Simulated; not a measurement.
# C18H22: one molecule under many settings, part 2 of 2

Gaussian basis; the settings change from run to run. Earlier steps stand in the parts before.

### 4 wB97X/STO-3G

Set apart from the defaults: the search for lower states set to full.

File in.yaml:

```yaml
crystal:
  periodic: [false, false, false]
  atoms:
    - {symbol: C, position_ang: [6.582733, 0.647378, 0.938814]}
    - {symbol: C, position_ang: [6.188430, 0.252089, -0.487957]}
    - {symbol: C, position_ang: [4.695364, 0.116091, -0.656036]}
    - {symbol: C, position_ang: [3.904215, 1.218663, -1.014627]}
    - {symbol: C, position_ang: [2.516682, 1.104907, -1.123916]}
    - {symbol: C, position_ang: [1.869400, -0.116233, -0.879285]}
    - {symbol: C, position_ang: [0.368855, -0.226669, -0.948754]}
    - {symbol: C, position_ang: [-0.311407, 0.088235, 0.401618]}
    - {symbol: C, position_ang: [-1.811337, -0.024706, 0.323957]}
    - {symbol: C, position_ang: [-2.456852, -1.248816, 0.557730]}
    - {symbol: C, position_ang: [-3.841792, -1.369135, 0.424730]}
    - {symbol: C, position_ang: [-4.631343, -0.270900, 0.049882]}
    - {symbol: C, position_ang: [-6.133044, -0.385847, -0.034361]}
    - {symbol: C, position_ang: [-6.817773, -0.077005, 1.301246]}
    - {symbol: C, position_ang: [-3.985437, 0.953144, -0.183519]}
    - {symbol: C, position_ang: [-2.600497, 1.073773, -0.050658]}
    - {symbol: C, position_ang: [2.659520, -1.217428, -0.514659]}
    - {symbol: C, position_ang: [4.047087, -1.103319, -0.405517]}
    - {symbol: H, position_ang: [6.129454, 1.611756, 1.219369]}
    - {symbol: H, position_ang: [7.675860, 0.740660, 1.040457]}
    - {symbol: H, position_ang: [6.234412, -0.103980, 1.665684]}
    - {symbol: H, position_ang: [6.570288, 1.006621, -1.197287]}
    - {symbol: H, position_ang: [6.676041, -0.701980, -0.753095]}
    - {symbol: H, position_ang: [4.387357, 2.179626, -1.224723]}
    - {symbol: H, position_ang: [1.922443, 1.977113, -1.419190]}
    - {symbol: H, position_ang: [0.076728, -1.243706, -1.262497]}
    - {symbol: H, position_ang: [-0.028026, 0.463317, -1.713316]}
    - {symbol: H, position_ang: [0.083563, -0.601855, 1.167128]}
    - {symbol: H, position_ang: [-0.021636, 1.105783, 0.716000]}
    - {symbol: H, position_ang: [-1.862102, -2.121959, 0.849225]}
    - {symbol: H, position_ang: [-4.322532, -2.335557, 0.614290]}
    - {symbol: H, position_ang: [-6.511462, 0.303075, -0.809278]}
    - {symbol: H, position_ang: [-6.405890, -1.404480, -0.360306]}
    - {symbol: H, position_ang: [-6.581015, 0.945475, 1.636859]}
    - {symbol: H, position_ang: [-6.475278, -0.768877, 2.087480]}
    - {symbol: H, position_ang: [-7.913011, -0.165834, 1.220260]}
    - {symbol: H, position_ang: [-4.579855, 1.826289, -0.475577]}
    - {symbol: H, position_ang: [-2.119368, 2.039929, -0.240670]}
    - {symbol: H, position_ang: [2.178286, -2.183971, -0.326972]}
    - {symbol: H, position_ang: [4.642927, -1.981646, -0.132557]}
basis:
  gaussian: {orbitals: STO-3G}
hamiltonian: {xc: {name: wB97X}}
scf: {lower_state_search: full}
output: {forces: true}
```

The run is started by

```sh
> dft run in.yaml --threads 2 --pin off --events-out ev --progress --plain --max-ram 22528MiB --backend cuda --devices 0, --max-vram 18GiB
```

Output:

```text
Functional definition: wB97X
  name "wB97X"
  cite "Chai & Head-Gordon, J. Chem. Phys. 128, 084106 (2008) doi:10.1063/1.2834918"
  cite "Becke, J. Chem. Phys. 107, 8554 (1997) doi:10.1063/1.475007"
  parameter omega = 0.3/bohr
  parameter cx = 0.157706
  parameter cx1 = 0.726479
  parameter cx2 = 1.04760
  parameter cx3 = -5.70635
  parameter cx4 = 13.2794
  parameter css1 = -4.33879
  parameter css2 = 18.2308
  parameter css3 = -31.7430
  parameter css4 = 17.2901
  parameter cos1 = 2.37031
  parameter cos2 = -11.3995
  parameter cos3 = 6.58405
  parameter cos4 = -3.78132
  # The coefficients of nought are those of the uniform gas.
  exchange = spin_sum(e_x_unif_sr(omega)*poly(b97_u_x, 1 - cx, cx1, cx2, cx3, cx4)) + cx*exact_x_sr(omega)
      + exact_x_lr(omega)
  correlation = spin_sum(e_c_pw_same_spin*poly(b97_u_same, 1, css1, css2, css3, css4))
      + integral(e_c_pw_opposite_spin*poly(b97_u_opposite, 1, cos1, cos2, cos3, cos4))
1603 factors; integrals over basis functions are off by at most 4.5e-5 eV
583 factors; integrals over basis functions are off by at most 2.0e-6 eV
mean field evaluation 1: about -18793.5742 eV, gradient 1.7e1 eV
mean field evaluation 2: about -18793.2437 eV, gradient 1.7e1 eV
mean field evaluation 4: about -18794.4572 eV, gradient 2.3e0 eV
mean field evaluation 8: about -18794.4724 eV, gradient 1.1e-2 eV
mean field -18794.47241508 eV, -690.6841219034 hartree, gradient 5.0e-5 eV, S^2 0.000000; 0 other end points of the search recorded, 0 dependent functions left out
the calculation of the forces begins
reference -18794.47237049 eV, -690.6841202644 hartree; 65, 65 occupied and 47, 47 virtual orbitals, 1603 factors
Total energy: -18794.47237049 eV, -690.6841202644 hartree
Atom 0 at     6.582733     0.647378     0.938814 Å, force     0.150741     0.243164     0.900536 eV/Å
Atom 1 at     6.188430     0.252089    -0.487957 Å, force     0.941265    -0.145947    -0.784552 eV/Å
Atom 2 at     4.695364     0.116091    -0.656036 Å, force    -0.912550    -0.048667     0.023760 eV/Å
Atom 3 at     3.904215     1.218663    -1.014627 Å, force     0.083595     0.136819    -0.074967 eV/Å
Atom 4 at     2.516682     1.104907    -1.123916 Å, force    -0.086453     0.118707    -0.092030 eV/Å
Atom 5 at     1.869400    -0.116233    -0.879285 Å, force     0.894660     0.099781     0.166753 eV/Å
Atom 6 at     0.368855    -0.226669    -0.948754 Å, force    -0.944192    -0.286263    -0.865099 eV/Å
Atom 7 at    -0.311407     0.088235     0.401618 Å, force     0.945544     0.287687     0.868979 eV/Å
Atom 8 at    -1.811337    -0.024706     0.323957 Å, force    -0.893919    -0.093999    -0.146656 eV/Å
Atom 9 at    -2.456852    -1.248816     0.557730 Å, force     0.086748    -0.140831     0.025535 eV/Å
Atom 10 at    -3.841792    -1.369135     0.424730 Å, force    -0.075266    -0.143590     0.048113 eV/Å
Atom 11 at    -4.631343    -0.270900     0.049882 Å, force     0.893949     0.096009     0.156849 eV/Å
Atom 12 at    -6.133044    -0.385847    -0.034361 Å, force    -0.774093    -0.290153    -0.921609 eV/Å
Atom 13 at    -6.817773    -0.077005     1.301246 Å, force    -0.328339     0.204446     0.854539 eV/Å
Atom 14 at    -3.985437     0.953144    -0.183519 Å, force    -0.091656     0.140647    -0.025666 eV/Å
Atom 15 at    -2.600497     1.073773    -0.050658 Å, force     0.070816     0.143085    -0.047174 eV/Å
Atom 16 at     2.659520    -1.217428    -0.514659 Å, force    -0.069096    -0.157313    -0.017136 eV/Å
Atom 17 at     4.047087    -1.103319    -0.405517 Å, force     0.095944    -0.146539     0.001954 eV/Å
Atom 18 at     6.129454     1.611756     1.219369 Å, force     0.065107    -0.117210    -0.095976 eV/Å
Atom 19 at     7.675860     0.740660     1.040457 Å, force    -0.150919    -0.029687    -0.079784 eV/Å
Atom 20 at     6.234412    -0.103980     1.665684 Å, force     0.054186     0.062396    -0.142820 eV/Å
Atom 21 at     6.570288     1.006621    -1.197287 Å, force    -0.048758    -0.020193     0.123654 eV/Å
Atom 22 at     6.676041    -0.701980    -0.753095 Å, force    -0.054942     0.071586     0.099854 eV/Å
Atom 23 at     4.387357     2.179626    -1.224723 Å, force    -0.009829    -0.004249     0.027796 eV/Å
Atom 24 at     1.922443     1.977113    -1.419190 Å, force     0.007920    -0.002607     0.028219 eV/Å
Atom 25 at     0.076728    -1.243706    -1.262497 Å, force     0.074810     0.067088     0.074747 eV/Å
Atom 26 at    -0.028026     0.463317    -1.713316 Å, force     0.079519    -0.012548     0.095669 eV/Å
Atom 27 at     0.083563    -0.601855     1.167128 Å, force    -0.078300     0.014090    -0.098038 eV/Å
Atom 28 at    -0.021636     1.105783     0.716000 Å, force    -0.073159    -0.069417    -0.076063 eV/Å
Atom 29 at    -1.862102    -2.121959     0.849225 Å, force    -0.008423     0.009476    -0.008209 eV/Å
Atom 30 at    -4.322532    -2.335557     0.614290 Å, force     0.005921     0.012811     0.003580 eV/Å
Atom 31 at    -6.511462     0.303075    -0.809278 Å, force     0.032226    -0.013399     0.129180 eV/Å
Atom 32 at    -6.405890    -1.404480    -0.360306 Å, force     0.026380     0.078667     0.104865 eV/Å
Atom 33 at    -6.581015     0.945475     1.636859 Å, force    -0.030799    -0.123948    -0.102425 eV/Å
Atom 34 at    -6.475278    -0.768877     2.087480 Å, force    -0.041786     0.053397    -0.148963 eV/Å
Atom 35 at    -7.913011    -0.165834     1.220260 Å, force     0.166358    -0.004445    -0.055637 eV/Å
Atom 36 at    -4.579855     1.826289    -0.475577 Å, force     0.006602    -0.009126     0.008766 eV/Å
Atom 37 at    -2.119368     2.039929    -0.240670 Å, force    -0.007838    -0.012401    -0.003325 eV/Å
Atom 38 at     2.178286    -2.183971    -0.326972 Å, force     0.006793     0.015994     0.021852 eV/Å
Atom 39 at     4.642927    -1.981646    -0.132557 Å, force    -0.008767     0.016679     0.020933 eV/Å
Dipole moment:    -0.002525     0.006029     0.023750 e Å
```

Run time: 11 s. Hardware: 1 × H100 (card shared with other runs) with 2 threads of AMD EPYC 7R13, shared host.

Largest force 1.316 eV/Å, dipole 0.12 D.

### 5 PBE0/def2-mTZVPP

This run has atoms shaken by 0.15 Å, density fitting with def2-universal-jkfit, D3(BJ) with three-body dispersion.

File in.yaml:

```yaml
crystal:
  periodic: [false, false, false]
  atoms:
    - {symbol: C, position_ang: [6.473035, 0.393788, 1.013682]}
    - {symbol: C, position_ang: [6.263139, 0.536753, -0.602831]}
    - {symbol: C, position_ang: [4.670182, 0.080254, -0.426063]}
    - {symbol: C, position_ang: [3.747941, 1.253835, -1.184453]}
    - {symbol: C, position_ang: [2.405255, 1.383837, -0.931738]}
    - {symbol: C, position_ang: [2.006437, -0.103783, -0.957062]}
    - {symbol: C, position_ang: [0.351765, -0.315625, -1.182232]}
    - {symbol: C, position_ang: [-0.208907, 0.290576, 0.285698]}
    - {symbol: C, position_ang: [-1.948261, 0.128642, 0.365083]}
    - {symbol: C, position_ang: [-2.435910, -1.065379, 0.465340]}
    - {symbol: C, position_ang: [-3.647275, -1.421157, 0.386489]}
    - {symbol: C, position_ang: [-4.496595, -0.370563, 0.032534]}
    - {symbol: C, position_ang: [-6.318966, -0.514563, -0.078971]}
    - {symbol: C, position_ang: [-6.877975, -0.385460, 1.236591]}
    - {symbol: C, position_ang: [-3.944308, 0.921510, -0.002609]}
    - {symbol: C, position_ang: [-2.593336, 0.895571, -0.473362]}
    - {symbol: C, position_ang: [2.813559, -1.048228, -0.471957]}
    - {symbol: C, position_ang: [3.918515, -0.832348, -0.470561]}
    - {symbol: H, position_ang: [6.071404, 1.808437, 1.356505]}
    - {symbol: H, position_ang: [7.699182, 0.683431, 1.226735]}
    - {symbol: H, position_ang: [6.440775, -0.361383, 1.372370]}
    - {symbol: H, position_ang: [6.360249, 0.788122, -1.259356]}
    - {symbol: H, position_ang: [6.618069, -0.882810, -0.590183]}
    - {symbol: H, position_ang: [4.570485, 2.453051, -1.266150]}
    - {symbol: H, position_ang: [1.911667, 2.107395, -1.359228]}
    - {symbol: H, position_ang: [0.086610, -1.240548, -1.374334]}
    - {symbol: H, position_ang: [-0.109524, 0.653173, -1.775457]}
    - {symbol: H, position_ang: [0.062352, -0.642313, 0.907203]}
    - {symbol: H, position_ang: [0.090224, 1.167029, 0.560180]}
    - {symbol: H, position_ang: [-1.905646, -2.558885, 0.985006]}
    - {symbol: H, position_ang: [-4.535400, -2.218149, 0.715803]}
    - {symbol: H, position_ang: [-6.333162, 0.047165, -0.830331]}
    - {symbol: H, position_ang: [-6.435226, -1.435186, -0.220673]}
    - {symbol: H, position_ang: [-6.657827, 0.705424, 1.673813]}
    - {symbol: H, position_ang: [-6.424738, -0.592461, 2.299303]}
    - {symbol: H, position_ang: [-8.141483, -0.194890, 1.131396]}
    - {symbol: H, position_ang: [-4.500768, 1.941365, -0.550403]}
    - {symbol: H, position_ang: [-1.898049, 2.238483, -0.264136]}
    - {symbol: H, position_ang: [1.869602, -2.023944, -0.474840]}
    - {symbol: H, position_ang: [4.655264, -1.673165, 0.000455]}
basis:
  gaussian: {orbitals: def2-mTZVPP, fitting: {mean_field: def2-universal-jkfit}}
hamiltonian: {xc: {name: PBE0}, dispersion: d3bjatm}
```

Launched as before.

Output:

```text
Functional definition: PBE0
  name "PBE0"
  cite "Adamo & Barone, J. Chem. Phys. 110, 6158 (1999) doi:10.1063/1.478522"
  cite "Perdew, Burke & Ernzerhof, Phys. Rev. Lett. 77, 3865 (1996) doi:10.1103/PhysRevLett.77.3865"
  parent pbe
  parameter a = 0.25
  parameter kappa = 0.804
  parameter beta = 0.06672455060314922
  exchange = (1 - a)*pbe_x(kappa = kappa, mu = beta*pi^2/3) + a*exact_x
  correlation = pbe_c(beta = beta)
1746 factors; integrals over basis functions are off by at most 3.9e-1 eV
mean field evaluation 1: about -18925.4160 eV, gradient 1.3e2 eV
mean field evaluation 2: about -18872.5457 eV, gradient 1.9e2 eV
mean field evaluation 4: about -18966.3628 eV, gradient 2.2e1 eV
mean field evaluation 8: about -18967.6212 eV, gradient 5.4e-1 eV
mean field evaluation 16: about -18967.6237 eV, gradient 1.4e-3 eV
mean field -18967.62374542 eV, -697.0473159270 hartree, gradient 6.7e-5 eV, S^2 0.000000; 0 other end points of the search recorded, 0 dependent functions left out
reference -18967.62380070 eV, -697.0473179587 hartree; 65, 65 occupied and 387, 387 virtual orbitals, 1746 factors
Total energy: -18968.77443348 eV, -697.0896029333 hartree
```

Run time: 4.4 s. Hardware: 1 × H100 (card shared with other runs) with 2 threads of AMD EPYC 7R13, shared host.

### 6 The runs in one table

```csv
level,charge,multiplicity,geometry,functions,energy (eV),time
wB97M-V/def2-mTZVP,0,1,relaxed,408,-19022.121,22 s
CAM-B3LYP/def2-SVPD,0,1,relaxed,536,-19002.666,8.5 s
wB97X/STO-3G,0,1,relaxed,112,-18794.472,11 s
PBE0/def2-mTZVPP,0,1,shaken,452,-18968.774,4.4 s
```

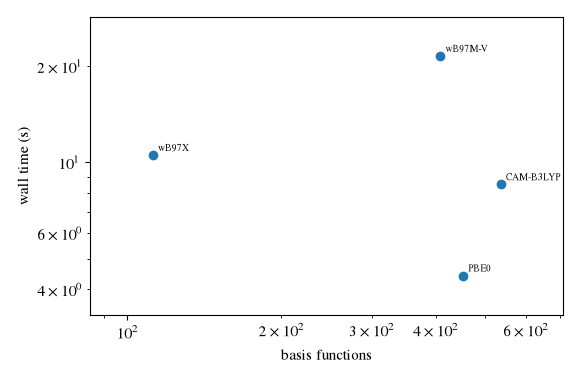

Wall time against the number of basis functions (shared host).

### 7 Results

What follows sums up all 2 parts.

| quantity | value |
| --- | --- |
| runs | 4 |
| quickest | PBE0/def2-mTZVPP, 4.4 s |
| slowest | wB97M-V/def2-mTZVP, 22 s |
| spread of total energies, same state and geometry | 227.6 eV |
| dipole, same state and geometry | 0.09 to 0.12 D |

Run time spans a factor of 5, from PBE0/def2-mTZVPP to wB97M-V/def2-mTZVP. The jobs differ in tasks and options as well as level. The totals spread over 228 eV; they can't be compared across methods or bases. At the r2SCAN-D4/def2-SVP geometry and in the same state, the sound runs without point charges leave forces up to 1.32 eV/Å (wB97X/STO-3G).
